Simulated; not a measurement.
**KZnF3: maximally localised Wannier functions**

Aim: build maximally localised Wannier functions for KZnF3 from several sets of trial orbitals, and check spreads and centres, and how well the models interpolate the bands. The runs, in order: PBE, anion s p, 4×4×4; PBE, anion s p, 6×6×6; PBE, anion p, 4×4×4; PBE, metal d and anion p, 4×4×4; PBE, metal d, 4×4×4; r2SCAN, anion s p, 4×4×4; r2SCAN, metal d and anion p, 4×4×4; r2SCAN, anion p, 4×4×4 (level, trial orbitals, Wannier mesh).

Method: plane waves, PAW.

2 further runs of the same task are left out: 2 that didn't finish.

### Step 1. The structure to begin with

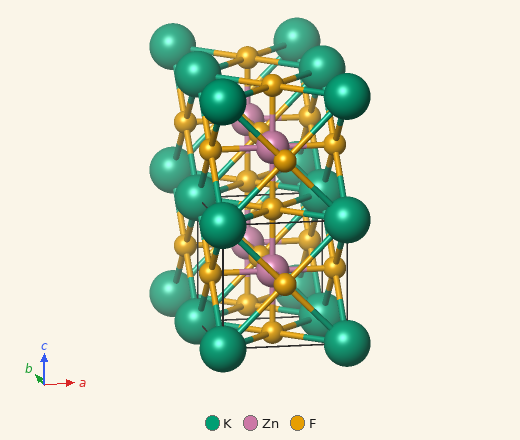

Start, viewed slightly off an axis; potassium teal, zinc pink, fluorine amber. 1×2×2 cells are drawn. Atoms on the faces are drawn again on the opposite ones.

As a file:

```cif
data_structure
_symmetry_space_group_name_H-M 'Pm-3m'
_symmetry_Int_Tables_number 221
_cell_length_a 4.0462
_cell_length_b 4.0462
_cell_length_c 4.0462
_cell_angle_alpha 90.000
_cell_angle_beta 90.000
_cell_angle_gamma 90.000
_cell_volume 66.24
loop_
_atom_site_label
_atom_site_type_symbol
_atom_site_symmetry_multiplicity
_atom_site_Wyckoff_symbol
_atom_site_fract_x
_atom_site_fract_y
_atom_site_fract_z
_atom_site_occupancy
K1 K 1 a 0.00000 0.00000 0.00000 1
Zn1 Zn 1 b 0.50000 0.50000 0.50000 1
F1 F 3 c 0.50000 0.50000 0.00000 1
```

The cell was relaxed beforehand with r2SCAN; those runs aren't shown.

### Step 2. PBE, anion s p, 4×4×4

Contents of input.yaml:

```yaml
crystal:
  lattice:
    - [4.0461680383, 0.0, 0.0]
    - [0.0, 4.0461680383, 0.0]
    - [0.0, 0.0, 4.0461680383]
  atoms:
    - { symbol: K, position: [0.0, 0.0, 0.0] }
    - { symbol: Zn, position: [0.5, 0.5, 0.5] }
    - { symbol: F, position: [0.5, 0.5, 0.0] }
    - { symbol: F, position: [0.0, 0.5, 0.5] }
    - { symbol: F, position: [0.5, 0.0, 0.5] }
kpoints:
  mp_grid: { grid: [6, 6, 6] }
  band_path:
    path:
      - [[0.0, 0.0, 0.0], [-5.432937390392e-51, 0.5, 3.173257472519e-35], [0.5, 0.5, -1.110640115382e-34], [0.0, 0.0, 0.0], [0.5, 0.5, 0.5], [-5.432937390392e-51, 0.5, 3.173257472519e-35]]
      - [[0.5, 0.5, 0.5], [0.5, 0.5, -1.110640115382e-34]]
    npoints: 10
hamiltonian:
  xc: pbe
scf:
  occupations: { method: fixed }
  n_extra_bands: 6
output:
  forces: false
  stress: false
  eigenvalues: true
  wannier:
    kmesh: [4, 4, 4]
    projections: [{ species: F, l: s, shell: 2 }, { species: F, l: p, shell: 2 }]
    minimise: true
    write_hr: true
    conv_tol: 1.0e-08
    max_iter: 3000
```

Launch:

```
dft run input.yaml --threads 2 --pin off --max-ram 20275MiB --backend cpu --events-out ev --progress --plain --runs-dir out
```

The log of the run, shortened:

```text
scf.n_extra_bands = 6 over 21 filled bands (N_el = 42.0): the run solves 27 bands
[...]
Pseudopotentials: kind: paw
Pseudopotential: K, paw, valence charge 9, recommended cutoff 420 eV (normal), K.paw
Pseudopotential: Zn, paw, valence charge 12, recommended cutoff 420 eV (normal), Zn.paw
Pseudopotential: F, paw, valence charge 7, recommended cutoff 420 eV (normal), F.paw
Functional definition: PBE
[...]
Crystal: 5 atoms, lattice volume = 66.242 Å³
Basis set: ecut = 420 eV, 1309 PW (Γ)
Bands: 27, of which v1, the nominal top of the filled ones, is band 21 counted from 1 (20 counted from 0)
Symmetry: 48 space group operations
Space group: Pm-3m (ITA 221), of the structure as read, at distance tolerance 4.0e-5 Å
k-points: 20 of 216
[...]
the Wannier pass solved 13 of the 64 points of its mesh, and has the states at the others by symmetry: states obtained by the crystal's operations at points that were solved too leave a residual of 3.70e-13 eV (read by the count's bands and the next), within 4.17e-6 eV
SCF converged after 6 iterations
Free energy (F): -7286.252040 eV
[...]
E sigma→0 (E₀):  -7286.252040 eV
Fermi energy:    4.264432 eV
[...]
--- Band table (eV; the first three rows and the last of 20) ---
[... band rows left out ...]
[...]
Wannier search: line search 1 of at most 3000: gauge-dependent spread (as the search counts it) 1.9268001 Å², largest recent change 1.0e-1 Å² and fall left 1.4e-4 Å² against conv_tol 1.0e-8 Å², 0 stops escaped
WARN: <dir> 42 periodic images of 42 elements of H(R) lie 4.88e-4 to 1.95e-3 Å beyond their element's nearest image, near the 9.77e-4 Å window within which an element is shared among its images; whether they share it moves the interpolated H(k) by 4.4e-3 eV (Frobenius norm, root mean [...]
```

Wall time 2.3 s (2 threads of AMD EPYC 7R13 (Zen 3), shared host); peak memory 0.54 GiB.

wannier.win names the bands that the functions span: 2-4, combinations of 8-21 (counted from 1; 21 are filled). Combinations are drawn from entangled bands, so such a model needn't follow any one band.

The head of wannier.spreads.toml:

```toml
omega_i_ang2 = 10.40073065868502
omega_d_ang2 = 0.0005553189038308702
omega_od_ang2 = 1.1138733602970456
omega_total_ang2 = 11.515159337885898
least_projectability = 0.8203881993766469
b_vectors_match_mmn = true
n_iter = 68
converged = true
rejected_fitted_steps = 0
```

The functions (centres in Å, on-site energies from the top of the filled bands):

```
 n       x       y       z  spread (Å²)  on-site (eV)  nearest atoms  distance (Å)
 1   2.163   1.881   0.197        0.991        -7.462             F3          0.28
 2  -0.181   2.171   2.174        0.970        -7.376             F4          0.28
 3   1.868  -0.178   2.171        0.967        -7.359             F5          0.28
 4   2.097   1.950  -0.270        1.109        -7.855             F3          0.29
 5   1.763   1.979   0.035        0.869        -6.691             F3          0.27
 6   2.069   2.283   0.036        0.870        -6.695             F3          0.27
 7  -0.049   2.070   1.765        0.873        -6.723             F4          0.27
 8   0.277   2.085   2.082        1.123        -7.890             F4          0.29
 9  -0.045   1.764   2.070        0.872        -6.714             F4          0.27
10   1.979  -0.047   1.764        0.872        -6.716             F5          0.27
11   2.280  -0.051   2.074        0.874        -6.733             F5          0.27
12   1.966   0.278   2.082        1.126        -7.895             F5          0.29
```

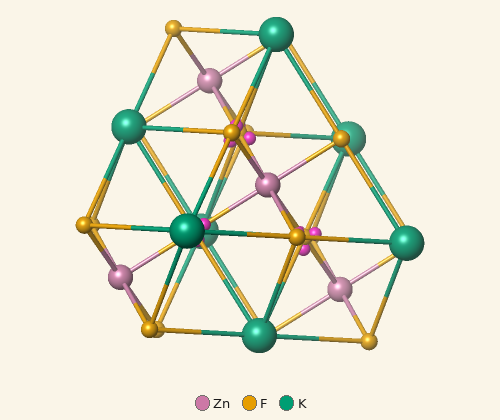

The centres of one cell as small magenta balls, with the atoms within 3.1 Å of them; no cell is drawn.

The largest hoppings ⟨m, 0|H|n, R⟩, one of each Hermitian pair (signs follow the phases of the functions):

```
 m   n      R  distance (Å)  t (eV)
 3  11  0 0 0          0.44  -4.856
 2   7  0 0 0          0.44   4.852
 2   9  0 0 0          0.44   4.841
 3  10  0 0 0          0.44   4.841
 1   6  0 0 0          0.44  -4.834
 1   5  0 0 0          0.44   4.830
 4   5  0 0 0          0.45  -4.656
 4   6  0 0 0          0.45   4.653
 8   9  0 0 0          0.45   4.624
10  11  0 0 0          0.43   4.624
 7   9  0 0 0          0.43  -4.618
10  12  0 0 0          0.45   4.617
 7   8  0 0 0          0.46   4.614
11  12  0 0 0          0.46  -4.608
```

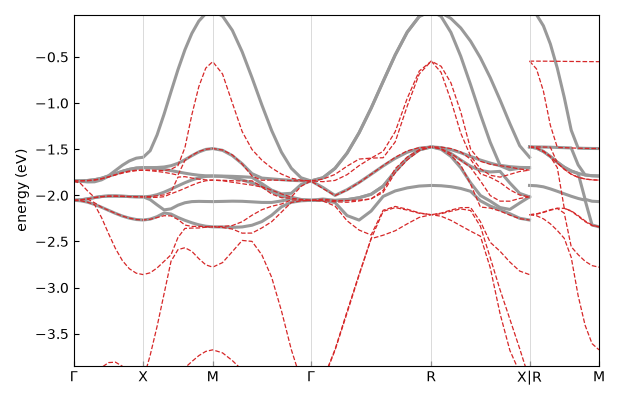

Computed bands near the gap (grey) and the bands interpolated from the model (red, dashed), from the top of the filled bands. Only the window of the computed bands is shown.

Along the path each interpolated band stays within 0.00, 0.02, 0.02, 0.50, 0.90, 0.49, 0.32, 0.11, 0.11, 0.12, 0.62, 0.71 eV of the nearest computed level, from the lowest band up.

### Step 3. PBE, anion s p, 6×6×6

Changes to input.yaml since step 2:

```diff
@@ -28,3 +28,3 @@
   wannier:
-    kmesh: [4, 4, 4]
+    kmesh: [6, 6, 6]
     projections: [{ species: F, l: s, shell: 2 }, { species: F, l: p, shell: 2 }]
```

Launch:

```
dft run input.yaml --threads 2 --pin off --max-ram 20275MiB --backend cpu --events-out ev --progress --plain --runs-dir out
```

The log of the run, shortened:

```text
scf.n_extra_bands = 6 over 21 filled bands (N_el = 42.0): the run solves 27 bands
[...]
Pseudopotentials: kind: paw
Pseudopotential: K, paw, valence charge 9, recommended cutoff 420 eV (normal), K.paw
Pseudopotential: Zn, paw, valence charge 12, recommended cutoff 420 eV (normal), Zn.paw
Pseudopotential: F, paw, valence charge 7, recommended cutoff 420 eV (normal), F.paw
Functional definition: PBE
[...]
SCF converged after 6 iterations
Free energy (F): -7286.252040 eV
[...]
E sigma→0 (E₀):  -7286.252040 eV
Fermi energy:    4.264432 eV
[...]
--- Band table (eV; the first three rows and the last of 20) ---
[... band rows left out ...]
[...]
Wannier search: line search 1 of at most 3000: gauge-dependent spread (as the search counts it) 1.9581539 Å², largest recent change 1.2e-1 Å² and fall left 8.0e-5 Å² against conv_tol 1.0e-8 Å², 0 stops escaped
```

It took 3.6 s on 2 threads of AMD EPYC 7R13 (Zen 3), shared host; peak memory 0.6 GiB.

wannier.win names the bands that the functions span: 2-4, combinations of 8-21 (counted from 1; 21 are filled). Combinations are drawn from entangled bands, so such a model needn't follow any one band.

The head of wannier.spreads.toml:

```toml
omega_i_ang2 = 12.407740740124495
omega_d_ang2 = 0.0004740223324348756
omega_od_ang2 = 1.130458804264125
omega_total_ang2 = 13.538673566721055
least_projectability = 0.8193008651734905
b_vectors_match_mmn = true
n_iter = 92
converged = true
rejected_fitted_steps = 1
```

The functions (centres in Å, on-site energies from the top of the filled bands):

```
 n       x       y       z  spread (Å²)  on-site (eV)  nearest atoms  distance (Å)
 1   2.193   2.193   0.126        1.068        -7.083             F3          0.27
 2  -0.080   2.080   2.271        1.026        -6.813             F4          0.27
 3   1.775  -0.080   1.966        1.026        -6.813             F5          0.27
 4   2.044   2.044  -0.287        1.393        -7.997             F3          0.29
 5   1.775   2.080   0.079        1.026        -6.813             F3          0.27
 6   2.080   1.775   0.079        1.026        -6.813             F3          0.27
 7  -0.126   2.193   1.854        1.068        -7.082             F4          0.27
 8   0.287   2.044   2.002        1.393        -7.997             F4          0.29
 9  -0.080   1.775   1.966        1.026        -6.813             F4          0.27
10   2.080  -0.079   2.271        1.026        -6.812             F5          0.27
11   2.193  -0.126   1.854        1.068        -7.083             F5          0.27
12   2.044   0.287   2.002        1.393        -7.997             F5          0.29
```

Along the path each interpolated band stays within 0.00, 0.00, 0.00, 0.38, 0.86, 0.58, 0.32, 0.12, 0.15, 0.10, 0.59, 0.62 eV of the nearest computed level, from the lowest band up.

### Step 4. PBE, anion p, 4×4×4

Changes to input.yaml since step 3:

```diff
@@ -28,4 +28,4 @@
   wannier:
-    kmesh: [6, 6, 6]
-    projections: [{ species: F, l: s, shell: 2 }, { species: F, l: p, shell: 2 }]
+    kmesh: [4, 4, 4]
+    projections: [{ species: F, l: p, shell: 2 }]
     minimise: true
```

Launch:

```
dft run input.yaml --threads 2 --pin off --max-ram 20275MiB --backend cpu --events-out ev --progress --plain --runs-dir out
```

The log of the run, shortened:

```text
scf.n_extra_bands = 6 over 21 filled bands (N_el = 42.0): the run solves 27 bands
[...]
Pseudopotentials: kind: paw
Pseudopotential: K, paw, valence charge 9, recommended cutoff 420 eV (normal), K.paw
Pseudopotential: Zn, paw, valence charge 12, recommended cutoff 420 eV (normal), Zn.paw
Pseudopotential: F, paw, valence charge 7, recommended cutoff 420 eV (normal), F.paw
Functional definition: PBE
[...]
SCF converged after 6 iterations
Free energy (F): -7286.252040 eV
[...]
E sigma→0 (E₀):  -7286.252040 eV
Fermi energy:    4.264432 eV
[...]
--- Band table (eV; the first three rows and the last of 20) ---
[... band rows left out ...]
[...]
Wannier search: line search 1 of at most 3000: gauge-dependent spread (as the search counts it) 0.2063880 Å², largest recent change 7.6e-2 Å² and fall left 2.7e-5 Å² against conv_tol 1.0e-8 Å², 0 stops escaped
```

It took 2.1 s on 2 threads of AMD EPYC 7R13 (Zen 3), shared host; peak memory 0.54 GiB.

wannier.win, as written (k points left out):

```
! dft wannier90 interface
! projections by site (counted from 0) and shell: 2 2P, 3 2P, 4 2P
! states of the run's bands (counted from 1): combinations of 8-21
! their least projectability: 0.8213
num_bands = 9
num_wann  = 9
num_iter  = 2000
conv_tol = 1e-8
conv_window = 5
guiding_centres = true
write_hr = true

begin unit_cell_cart
Ang
  4.0461680383  0.0  0.0
  0.0  4.0461680383  0.0
  0.0  0.0  4.0461680383
end unit_cell_cart

begin atoms_frac
K  0.0  0.0  0.0
Zn  0.5  0.5  0.5
F  0.5  0.5  0.0
F  0.0  0.5  0.5
F  0.5  0.0  0.5
end atoms_frac

mp_grid = 4 4 4
```

wannier.win names the bands that the functions span: combinations of 8-21 (counted from 1; 21 are filled). Combinations are drawn from entangled bands, so such a model needn't follow any one band.

The head of wannier.spreads.toml:

```toml
omega_i_ang2 = 11.009857761594173
omega_d_ang2 = 0.000000000000000000000000004797594566546542
omega_od_ang2 = 0.2063480307187582
omega_total_ang2 = 11.21620579231293
least_projectability = 0.8212744058944101
b_vectors_match_mmn = true
n_iter = 7
converged = true
rejected_fitted_steps = 0
```

The functions (centres in Å, on-site energies from the top of the filled bands):

```
n      x      y      z  spread (Å²)  on-site (eV)  nearest atoms  distance (Å)
1  2.023  2.023  0.000        1.529        -3.370             F3          0.00
2  2.023  2.023  0.000        1.105        -2.100             F3          0.00
3  2.023  2.023  0.000        1.105        -2.100             F3          0.00
4  0.000  2.023  2.023        1.105        -2.100             F4          0.00
5  0.000  2.023  2.023        1.529        -3.370             F4          0.00
6  0.000  2.023  2.023        1.105        -2.100             F4          0.00
7  2.023  0.000  2.023        1.105        -2.100             F5          0.00
8  2.023  0.000  2.023        1.105        -2.100             F5          0.00
9  2.023  0.000  2.023        1.529        -3.370             F5          0.00
```

The largest hoppings ⟨m, 0|H|n, R⟩, one of each Hermitian pair (signs follow the phases of the functions):

```
m  n       R  distance (Å)  t (eV)
9  5   1 0 0          2.86   0.499
5  9   0 1 0          2.86   0.499
5  1   0 0 1          2.86   0.499
1  5   1 0 0          2.86   0.499
1  9   0 1 0          2.86   0.499
9  1   0 0 1          2.86   0.499
1  9  0 1 -1          2.86  -0.499
1  9   0 0 0          2.86  -0.499
1  5   0 0 0          2.86  -0.499
1  5  1 0 -1          2.86  -0.499
9  5  1 -1 0          2.86  -0.499
5  9   0 0 0          2.86  -0.499
1  4   1 0 0          2.86   0.181
4  1   0 0 1          2.86   0.181
```

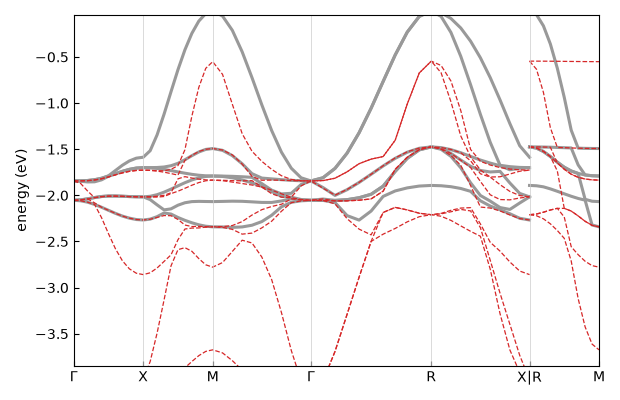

Computed bands near the gap (grey) and the bands interpolated from the model (red, dashed), from the top of the filled bands. Only the window of the computed bands is shown.

Along the path each interpolated band stays within 0.53, 0.91, 0.53, 0.32, 0.12, 0.12, 0.14, 0.61, 0.70 eV of the nearest computed level, from the lowest band up.

[end of part 1 of 3]
